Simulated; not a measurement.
System: rocksalt NaCl, space group Fm-3m, 2 atoms in the primitive cell, in a cell relaxed beforehand; cubic a = 5.608 Å. Here equal engineering shears of ±0.5 % are applied in xy, yz and zx, and the atoms are carried along without relaxing. Method: r2SCAN, built-in PAW set, no spin polarisation, no spin-orbit coupling, 8×8×8 k mesh, 500 eV cutoff, fixed occupations.

Unstrained, the conduction levels that are followed lie 5.97 eV (Γ) and 7.95 eV (L) above the valence top at Γ.

**How will the band edges respond?**

For each 1 % of strain: 0 meV at Γ, +42 meV at L [111] and −14 meV at L [11̅1̅]/[11̅1]/[111̅]. For the L levels, with εxy half the engineering shear γ, E[111] − E[others] = (8/3) Ξu εxy = (4/3) Ξu γ. The splitting is +56 meV for γ = 1 %, so Ξu = 4.2 eV. The threefold valence top splits at 58 meV for each 1 % of strain; at positive shear the single level lies below the pair.

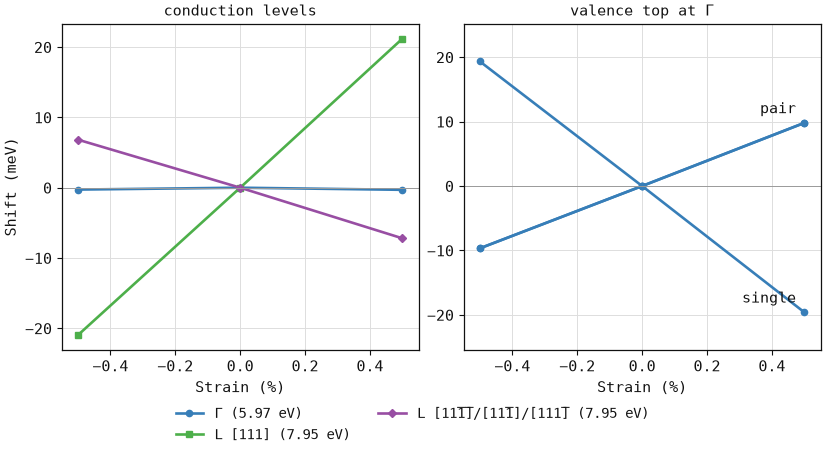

Shifts of the lowest conduction level at the points named, against the centre of the valence top at Γ (unstrained energies in the legend), and the splitting of that top about its centre. Directions are on the cubic axes.

The PAW data sets were made with another functional. LDA, GGA and most meta-GGA functionals understate gaps. Spin-orbit coupling, left out here, splits this threefold top even without strain.

Cost: 3 timed runs behind this (inputs of 2 atoms) needed 1.2 to 4 s of wall time each, on one thread of AMD EPYC 9R45 (Zen 5). Launch command: `dft run input.yaml --threads 1 --pin off --max-ram 3072MiB --backend cpu --events-out ev --progress --plain --runs-dir out`. The hosts were shared with other jobs. The program was a development build.
